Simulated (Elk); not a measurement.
# PbI2: what the settings do to the optical spectrum

Aim: to see which settings the spectrum of PbI2 depends on, and what each costs.

Main program and level: Elk 11.2.3 (patched build); DFT, LDA, all-electron APW+lo, Dirac cores, scalar-relativistic bands, independent-particle optical response without local fields.

## Step 1: The structure

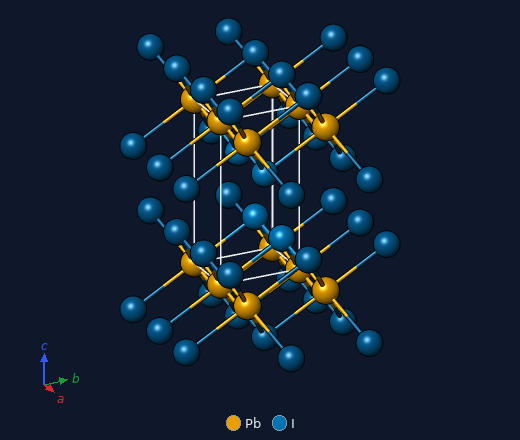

Start, viewed slightly off an axis; lead orange, iodine blue. 2×1×1 cells are drawn. Some periodic images of atoms are drawn too.

## Step 2: Ground state

First the ground state: is it a metal or has it a gap?

This step: DFT, LDA, all-electron APW+lo, Dirac cores, scalar-relativistic bands, ground state (Elk 11.2.3 (patched build)).

File elk.in:

```
tasks
  0
  120

xctype
  3

nempty
  9

lorbcnd
  .true.

rgkmax
  7.0

swidth
  0.0018375

maxscl
  100

epsengy
  1e-05

sppath
  './'

avec
  8.607702497629 0.000000000000 0.000000000000
  -4.303851248814 7.454489031165 0.000000000000
  0.000000000000 0.000000000000 13.184619171514

atoms
  2
  'Pb.in'
  1
  0.000000000000 0.000000000000 0.000000000000   0.000 0.000 0.000
  'I.in'
  2
  0.666666666667 0.333333333333 0.735000000000   0.000 0.000 0.000
  0.333333333333 0.666666666667 0.265000000000   0.000 0.000 0.000

ngridk
  9 9 4
```

Run with:

```console
$ OMP_NUM_THREADS=4 elk
```

Numbers of over 12 decimals in the logs are rounded to 6 here.

What it wrote:

```text
┌─────────────────────────┐
│ Elk code version 11.2.3 │
└─────────────────────────┘

All units are atomic (Hartree, Bohr, etc.)

┌─────────────────────────────────────────────────┐
│ Ground-state run starting from atomic densities │
└─────────────────────────────────────────────────┘

Lattice vectors :
   8.607702498       0.000000000       0.000000000
  -4.303851249       7.454489031       0.000000000
   0.000000000       0.000000000       13.18461917

Reciprocal lattice vectors :
  0.7299491716      0.4214363507      -0.000000000
[...]
species : 2 (I)
   atom 1                    :    50.90748561     (  0.1975002544E-03)
   atom 2                    :    50.90748561     (  0.1975002544E-03)
 total in muffin-tins        :    181.9935597
 total calculated charge     :    187.9981042
 total charge                :    188.0000000
 error                       :   0.1895770302E-02

┌──────────────────────────────┐
│ Self-consistent loop stopped │
└──────────────────────────────┘

Warning : core states of species 1 leak from the muffin-tin :   0.1177672582E-02

Warning : core states of species 2 leak from the muffin-tin :   0.1975002544E-03

Wrote STATE.OUT
[key lines of the parts left out:]
total energy                :     -35144.048693147
```

Run time: 15 s. Hardware: 4 threads of Arm Neoverse V2, shared host; peak memory 0.16 GiB.

Read-outs, printed or worked out from the files:

* total energy: -35144 Ha
* Fermi energy: 2.824 eV
* DOS at the Fermi level: 2.18e-9 states/eV/cell
* gap on the k-mesh: 2.033 eV
* direct gap on the mesh: 2.033 eV

There is a gap, 2.03 eV on this mesh (points off the mesh can give less), so no carriers' term is needed.

## Step 3: Independent particles

With the density converged, the vertical transitions are summed over the zone.

This step: DFT, LDA, all-electron APW+lo, Dirac cores, scalar-relativistic bands, independent-particle optical response without local fields (Elk 11.2.3 (patched build)).

Changes to elk.in since step 2:

```diff
@@ -1,4 +1,7 @@
 tasks
-  0
-  120
+  121
+
+optcomp
+  1 1
+  3 3
 
@@ -17,9 +20,7 @@
 swidth
-  0.0018375
+  0.0055124
 
-maxscl
-  100
-
-epsengy
-  1e-05
+wplot
+  400 100 0
+  0.0 0.58799
```

Run with:

```console
$ OMP_NUM_THREADS=4 elk
```

What it wrote:

```text
┌─────────────────────────────────┐
│ Elk code version 11.2.3 started │
└─────────────────────────────────┘

┌────────────────────┐
│ Current task : 121 │
└────────────────────┘

Info(dielectric):
 dielectric tensor written to EPSILON_ij.OUT
 optical conductivity written to SIGMA_ij.OUT
 for components
  i = 1, j = 1
  i = 3, j = 3

┌──────────────────┐
│ Elk code stopped │
└──────────────────┘
```

Elapsed: 1.5 s, on 4 threads; peak memory 0.05 GiB.

Numbers from this step:

| Property | Result |
| --- | --- |
| electronic dielectric constant ε∞, mean over x, y and z (by symmetry where fewer were run) | 7.497 |

The Im ε has structure finer than the step of the table below, so its rows give means over 1 eV, whole bins alone (the curve runs from 0 to 16.0 eV). Peaks (eV: height): E ∥ x 4.1: 17.9, 7.5: 5.19; E ∥ z 4.2: 19.3, 8.2: 4.46.

Sum at mesh points, not converged in k; values under the direct gap are tails of Lorentzian lines. The Im ε by photon energy; means over each step:

```csv
photon energy (eV),E ∥ x,E ∥ z
1,0.146,0.125
2,0.643,0.635
3,7.92,4.83
4,14.9,15.1
5,5.93,7.90
6,2.47,2.05
7,3.15,2.02
8,3.69,4.15
9,2.58,3.25
10,2.20,2.65
11,2.03,1.88
12,1.24,1.16
13,0.694,0.663
14,0.566,0.539
15,0.603,0.549
```

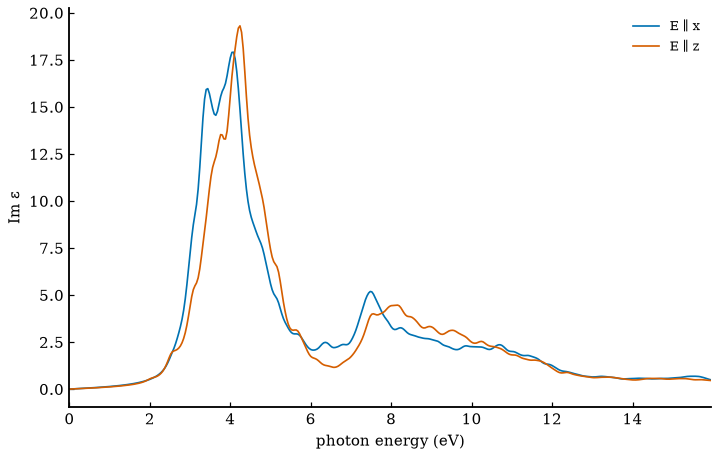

Im ε, plotted against photon energy.

## Step 4: RPA with local fields

The induced potential is part of this response.

This step: DFT, LDA, all-electron APW+lo, Dirac cores, scalar-relativistic bands, RPA, optical limit (Elk 11.2.3 (patched build)).

Changes to elk.in since step 3:

```diff
@@ -1,3 +1,9 @@
 tasks
-  121
+  320
+
+fxctype
+  1
+
+gmaxrf
+  2.0
```

Run with:

```console
$ OMP_NUM_THREADS=4 elk
```

What it wrote:

```text
┌─────────────────────────────────┐
│ Elk code version 11.2.3 started │
└─────────────────────────────────┘

┌────────────────────┐
│ Current task : 320 │
└────────────────────┘

Info(tddftlr):
 Dielectric tensor written to EPSILON_TDDFT_ij.OUT
 Inverse written to EPSINV_TDDFT_ij.OUT
 Macroscopic part written to EPSM_TDDFT_ij.OUT
 for components
  i = 1, j = 1
  i = 3, j = 3

 Faraday angle parameters Δδ and Δβ written to FARADAY.OUT
 MOKE Kerr angle written to KERR_TDDFT.OUT
 Magnetic linear dichroism (MLD) spectrum written to MLD.OUT

 Note that the q-vector is zero and therefore the head of the
 tensor is a 3 × 3 matrix and the wings are 3 × ngrf matrices

┌──────────────────┐
│ Elk code stopped │
└──────────────────┘
```

Elapsed: 6.8 min, on 4 threads; peak memory 0.37 GiB; 26 min of CPU time.

Read-outs, printed or worked out from the files:

| Quantity | Value |
| --- | --- |
| electronic dielectric constant ε∞, mean over x, y and z (by symmetry where fewer were run) | 6.022 |

The runs together, line E ∥ x. Table of Im ε, E ∥ x by photon energy; read off at these points:

```csv
photon energy (eV),base run,RPA with local fields
0.0,0,-
1.0,0.138,0.113
2.0,0.521,0.423
3.0,7.23,5.62
4.0,17.6,14.1
4.1,17.7,15.0
5.0,5.60,6.19
6.0,2.11,1.96
7.0,2.56,1.51
7.5,5.18,2.97
8.0,3.31,2.42
9.0,2.64,1.94
10.0,2.26,1.60
11.0,2.00,1.42
12.0,1.25,1.63
13.0,0.647,0.787
14.0,0.561,0.528
15.0,0.592,0.439
```

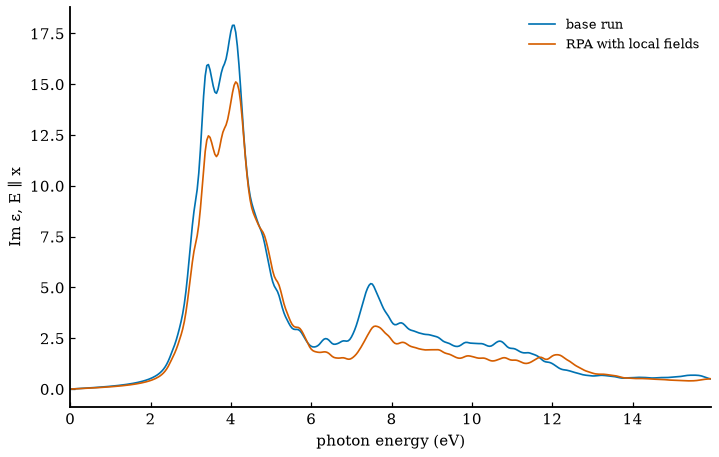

Im ε, E ∥ x against photon energy.

ε∞ goes from 7.50 to 6.02, at 26 times the base run's time with the bands' step included (this step alone took 6.8 min, against 1.5 s).

## Step 5: Bootstrap kernel

The bootstrap kernel takes its long-range strength from the dielectric function itself, with no typed parameter.

This step: DFT, LDA, all-electron APW+lo, Dirac cores, scalar-relativistic bands, linear-response TDDFT with the bootstrap kernel, optical limit (Elk 11.2.3 (patched build)).

Changes to elk.in since step 4:

```diff
@@ -4,3 +4,3 @@
 fxctype
-  1
+  210
```

Run with:

```console
$ OMP_NUM_THREADS=4 elk
```

What it wrote:

```text
┌─────────────────────────────────┐
│ Elk code version 11.2.3 started │
└─────────────────────────────────┘

┌────────────────────┐
│ Current task : 320 │
└────────────────────┘
Info(tddftlr): done 10 bootstrap iterations
 head of matrix v⁻¹⸍² f_xc v⁻¹⸍² :   0.1169374678
  multiplied by -4π gives α :   -1.469479559

Info(tddftlr):
 Dielectric tensor written to EPSILON_TDDFT_ij.OUT
 Inverse written to EPSINV_TDDFT_ij.OUT
 Macroscopic part written to EPSM_TDDFT_ij.OUT
 for components
  i = 1, j = 1
  i = 3, j = 3

 Faraday angle parameters Δδ and Δβ written to FARADAY.OUT
 MOKE Kerr angle written to KERR_TDDFT.OUT
 Magnetic linear dichroism (MLD) spectrum written to MLD.OUT

 Note that the q-vector is zero and therefore the head of the
 tensor is a 3 × 3 matrix and the wings are 3 × ngrf matrices

┌──────────────────┐
│ Elk code stopped │
└──────────────────┘
```

It took 7 min on 4 threads; peak memory 0.36 GiB; 26 min of CPU time.

Numbers from this step:

| Quantity | Value |
| --- | --- |
| electronic dielectric constant ε∞, mean over x, y and z (by symmetry where fewer were run) | 6.559 |

The runs together, line E ∥ x. Table of Im ε, E ∥ x by photon energy; read off at these points:

```csv
photon energy (eV),RPA with local fields,bootstrap kernel
1.0,0.113,0.143
2.0,0.423,0.571
3.0,5.62,9.34
3.4,12.3,16.7
4.0,14.1,14.9
4.1,15.0,14.5
5.0,6.19,5.15
6.0,1.96,1.78
7.0,1.51,1.52
7.6,3.10,3.10
8.0,2.42,2.35
9.0,1.94,1.90
10.0,1.60,1.58
11.0,1.42,1.42
12.0,1.63,1.66
13.0,0.787,0.754
14.0,0.528,0.519
15.0,0.439,0.439
```

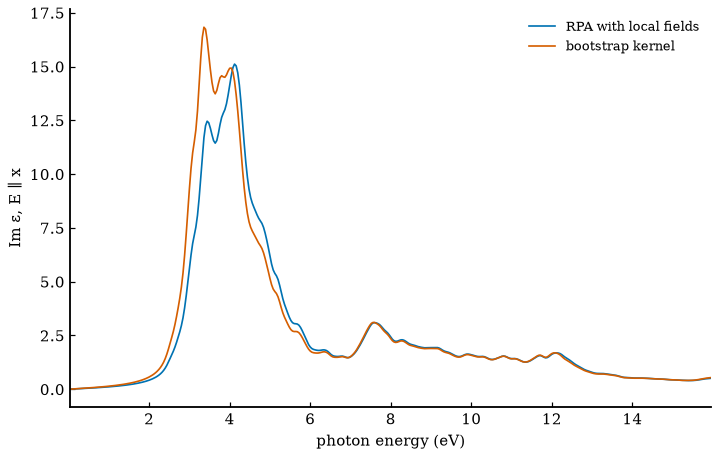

Im ε, E ∥ x against photon energy.

Against “RPA with local fields”: ε∞ goes from 6.02 to 6.56, at about the same cost with the bands' step included (this step alone took 7 min, against 6.8 min).

## Step 6: Ground state with PBE

The potential changes, so the ground state is converged anew from the last density.

This step: DFT, PBE, all-electron APW+lo, Dirac cores, scalar-relativistic bands, ground state (Elk 11.2.3 (patched build)).

Changes to elk.in since step 5:

```diff
@@ -1,16 +1,7 @@
 tasks
-  320
-
-fxctype
-  210
-
-gmaxrf
-  2.0
-
-optcomp
-  1 1
-  3 3
+  1
+  120
 
 xctype
-  3
+  20
 
@@ -26,7 +17,9 @@
 swidth
-  0.0055124
+  0.0018375
 
-wplot
-  400 100 0
-  0.0 0.58799
+maxscl
+  100
+
+epsengy
+  1e-05
```

Run with:

```console
$ OMP_NUM_THREADS=4 elk
```

What it wrote:

```text
266505350E-11
 total energy                :     -35160.147324486

Density of states at Fermi energy :   0.5918343648E-07
 (states/Hartree/unit cell)

Estimated indirect band gap :   0.7478886676E-01
 from k-point 32 to k-point 32
Estimated direct band gap   :   0.7478886676E-01
 at k-point 32

Charges :
 core                        :    140.0000000
 valence                     :    48.00000000
 interstitial                :    6.006270434
 muffin-tins (core leakage)
  species : 1 (Pb)
[...]
species : 2 (I)
   atom 1                    :    50.92079579     (  0.2000604674E-03)
   atom 2                    :    50.92079579     (  0.2000604674E-03)
 total in muffin-tins        :    182.0019695
 total calculated charge     :    187.9980980
 total charge                :    188.0000000
 error                       :   0.1902012655E-02

┌──────────────────────────────┐
│ Self-consistent loop stopped │
└──────────────────────────────┘

Warning : core states of species 1 leak from the muffin-tin :   0.1168403166E-02

Warning : core states of species 2 leak from the muffin-tin :   0.2000604674E-03

Wrote STATE.OUT
[key lines of the parts left out:]
total energy                :     -35166.854946476
```

Wall time 18 s (4 threads); peak memory 0.17 GiB; 63 s of CPU time.

Read-outs, printed or worked out from the files:

```
total energy           : -35167 Ha
Fermi energy           : 3.142 eV
DOS at the Fermi level : 2.01e-9 states/eV/cell
gap on the k-mesh      : 2.211 eV
direct gap on the mesh : 2.211 eV
```

With PBE the gap on the mesh is 2.21 eV, against 2.03 eV in the first ground state.

## Step 7: Functional PBE

Another local or semilocal functional on the same cell shows how much of the result is the choice of functional.

This step: DFT, PBE, all-electron APW+lo, Dirac cores, scalar-relativistic bands, independent-particle optical response without local fields (Elk 11.2.3 (patched build)).

Changes to elk.in since step 6:

```diff
@@ -1,4 +1,7 @@
 tasks
-  1
-  120
+  121
+
+optcomp
+  1 1
+  3 3
 
@@ -17,9 +20,7 @@
 swidth
-  0.0018375
+  0.0055124
 
-maxscl
-  100
-
-epsengy
-  1e-05
+wplot
+  400 100 0
+  0.0 0.58799
```

Run with:

```console
$ OMP_NUM_THREADS=4 elk
```

What it wrote:

```text
┌─────────────────────────────────┐
│ Elk code version 11.2.3 started │
└─────────────────────────────────┘

Info(readinput): the functional depends on the density's gradient
 muffin-tin radial points multiplied by    2.00000
 (not where nrmtscf is given)

┌────────────────────┐
│ Current task : 121 │
└────────────────────┘

Info(dielectric):
 dielectric tensor written to EPSILON_ij.OUT
 optical conductivity written to SIGMA_ij.OUT
 for components
  i = 1, j = 1
  i = 3, j = 3

┌──────────────────┐
│ Elk code stopped │
└──────────────────┘
```

Run time: 1.7 s. Hardware: 4 threads; peak memory 0.06 GiB; 7.5 s of CPU time.

Read-outs, printed or worked out from the files:

```
electronic dielectric constant ε∞, mean over x, y and z (by symmetry where fewer were run) : 7.077
```

The Im ε, E ∥ x has structure finer than the step of the table below, so its rows give means over 1 eV, whole bins alone (the curve runs from 0 to 16.0 eV). Peaks (eV: height): base run 4.1: 17.9, 7.5: 5.19; functional PBE 4.2: 17.2, 7.6: 5.14.

The runs together, line E ∥ x. The Im ε, E ∥ x by photon energy; means over each step:

```csv
photon energy (eV),base run,functional PBE
1,0.146,0.121
2,0.643,0.457
3,7.92,5.50
4,14.9,15.2
5,5.93,6.67
6,2.47,2.51
7,3.15,2.68
8,3.69,3.96
9,2.58,2.71
10,2.20,2.31
11,2.03,2.13
12,1.24,1.30
13,0.694,0.731
14,0.566,0.593
15,0.603,0.609
```

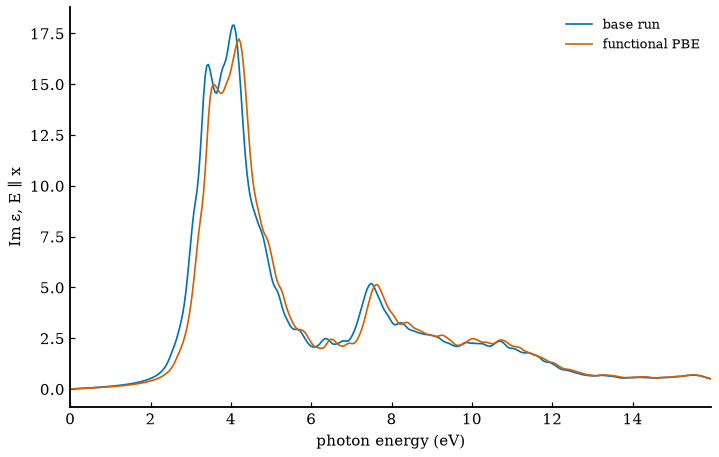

Im ε, E ∥ x, plotted against photon energy.

ε∞ goes from 7.50 to 7.08, at about the same cost with the bands' step included (this step alone took 1.7 s, against 1.5 s).

## Step 8: Ground state with TB-mBJ

This step: DFT, mBJ, all-electron APW+lo, Dirac cores, scalar-relativistic bands, ground state (Elk 11.2.3 (patched build)).

Changes to elk.in since step 7:

```diff
@@ -1,10 +1,10 @@
 tasks
-  121
-
-optcomp
-  1 1
-  3 3
+  1
+  120
 
 xctype
-  20
+  100 208 12
+
+metagga
+  .true.
 
@@ -20,7 +20,9 @@
 swidth
-  0.0055124
+  0.0018375
 
-wplot
-  400 100 0
-  0.0 0.58799
+maxscl
+  100
+
+epsengy
+  1e-05
```

Run with:

```console
$ OMP_NUM_THREADS=4 elk
```

What it wrote:

```text
6E-07
 (states/Hartree/unit cell)

Estimated indirect band gap :   0.8150832378E-01
 from k-point 32 to k-point 32
Estimated direct band gap   :   0.8150832378E-01
 at k-point 32

Charges :
 core                        :    140.0000000
 valence                     :    48.00000000
 interstitial                :    5.996206018
 muffin-tins (core leakage)
  species : 1 (Pb)
   atom 1                    :    80.15950316     (  0.1168123420E-02)
  species : 2 (I)
   atom 1                    :    50.92214541     (  0.2003599816E-03)
[...]
atom 1                    :    51.01735271     (  0.1919770885E-03)
   atom 2                    :    51.01735271     (  0.1919770885E-03)
 total in muffin-tins        :    182.1366401
 total calculated charge     :    187.9980973
 total charge                :    188.0000000
 error                       :   0.1902678246E-02

Tran-Blaha '09 constant c :    1.250034780

┌──────────────────────────────┐
│ Self-consistent loop stopped │
└──────────────────────────────┘

Warning : core states of species 1 leak from the muffin-tin :   0.1108854980E-02

Warning : core states of species 2 leak from the muffin-tin :   0.1919770885E-03

Wrote STATE.OUT
[key lines of the parts left out:]
total energy                :     -34412.598181215
```

Wall time 2.2 min (4 threads); peak memory 0.42 GiB.

This step gave:

```
Fermi energy           : 3.425 eV
DOS at the Fermi level : 2.00e-9 states/eV/cell
gap on the k-mesh      : 2.951 eV
direct gap on the mesh : 2.951 eV
```

With TB-mBJ the gap on the mesh is 2.95 eV, against 2.03 eV in the first ground state.

## Step 9: Functional TB-mBJ

TB-mBJ opens gaps towards measured values at semilocal cost, and tends to narrow the bands.

This step: DFT, mBJ, all-electron APW+lo, Dirac cores, scalar-relativistic bands, independent-particle optical response without local fields (Elk 11.2.3 (patched build)).

Changes to elk.in since step 8:

```diff
@@ -1,4 +1,7 @@
 tasks
-  1
-  120
+  121
+
+optcomp
+  1 1
+  3 3
 
@@ -20,9 +23,7 @@
 swidth
-  0.0018375
+  0.0055124
 
-maxscl
-  100
-
-epsengy
-  1e-05
+wplot
+  400 100 0
+  0.0 0.58799
```

Run with:

```console
$ OMP_NUM_THREADS=4 elk
```

What it wrote:

```text
┌─────────────────────────────────┐
│ Elk code version 11.2.3 started │
└─────────────────────────────────┘

Info(readinput): parameters set by metagga option
 lmaxi : 2
 gmaxvr :    16.00000000
 nrmtscf :    3.000000000
 msmgmt : 4
 epspot :    1000000.000
 epsengy :   0.1000000000E-05
 rminall :   0.1000000000E-04

┌────────────────────┐
│ Current task : 121 │
└────────────────────┘

Info(dielectric):
 dielectric tensor written to EPSILON_ij.OUT
 optical conductivity written to SIGMA_ij.OUT
 for components
  i = 1, j = 1
  i = 3, j = 3

┌──────────────────┐
│ Elk code stopped │
└──────────────────┘
```

The job ended after 2 s (4 threads; peak memory 0.1 GiB).

Numbers from this step:

| Property | Result |
| --- | --- |
| electronic dielectric constant ε∞, mean over x, y and z (by symmetry where fewer were run) | 5.698 |

TB-mBJ gaps from this build of Elk lie 0.1 to 0.25 eV off published all-electron values in test cases.

The Im ε, E ∥ x has structure finer than the step of the table below, so its rows give means over 1 eV, whole bins alone (the curve runs from 0 to 16.0 eV). Peaks (eV: height): base run 4.1: 17.9, 7.5: 5.19; functional TB-mBJ 4.8: 14.5, 8.2: 4.78.

The runs together, line E ∥ x. The Im ε, E ∥ x by photon energy; means over each step:

```csv
photon energy (eV),base run,functional TB-mBJ
1,0.146,0.0624
2,0.643,0.180
3,7.92,0.828
4,14.9,8.86
5,5.93,10.9
6,2.47,3.79
7,3.15,1.90
8,3.69,3.39
9,2.58,3.17
10,2.20,2.72
11,2.03,2.67
12,1.24,1.61
13,0.694,0.917
14,0.566,0.698
15,0.603,0.615
```

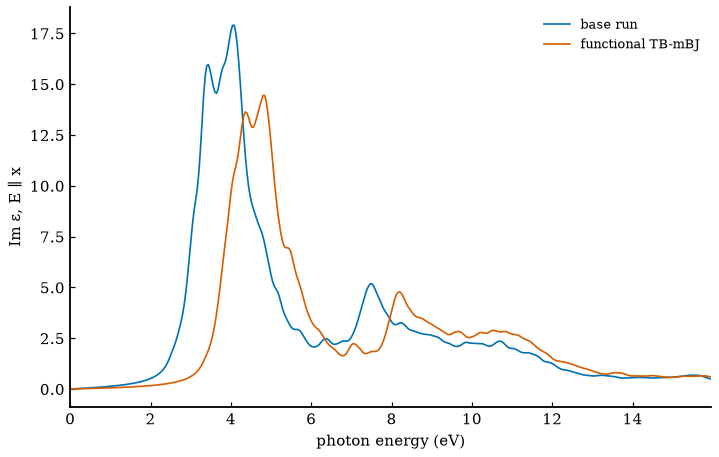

Im ε, E ∥ x, plotted against photon energy.

ε∞ goes from 7.50 to 5.70, at 8.3 times the base run's time with the bands' step included (this step alone took 2 s, against 1.5 s).

## Step 10: RPA with local fields, TB-mBJ

This step: DFT, mBJ, all-electron APW+lo, Dirac cores, scalar-relativistic bands, RPA, optical limit (Elk 11.2.3 (patched build)).

Changes to elk.in since step 9:

```diff
@@ -1,3 +1,9 @@
 tasks
-  121
+  320
+
+fxctype
+  1
+
+gmaxrf
+  2.0
```

Run with:

```console
$ OMP_NUM_THREADS=4 elk
```

What it wrote:

```text
┌─────────────────────────────────┐
│ Elk code version 11.2.3 started │
└─────────────────────────────────┘

Info(readinput): parameters set by metagga option
 lmaxi : 2
 gmaxvr :    16.00000000
 nrmtscf :    3.000000000
 msmgmt : 4
 epspot :    1000000.000
 epsengy :   0.1000000000E-05
 rminall :   0.1000000000E-04

┌────────────────────┐
│ Current task : 320 │
└────────────────────┘
```

Wall time 8.8 min (4 threads); peak memory 0.28 GiB.

The run was cut off at its time limit.

(Continued in part 2 of 2.)

[Machine, clock and banner lines and Python warnings are left out of the logs.]

[Logs are printed without paths, hosts, clocks, repeated set-up lines and the standing remarks that a program may print on its own settings, such as how far it seeks lower states.]

[Hosts, paths, dates, database ids (printed as entryN), source tags and the programs' standing remarks are cut or masked in the printed files.]
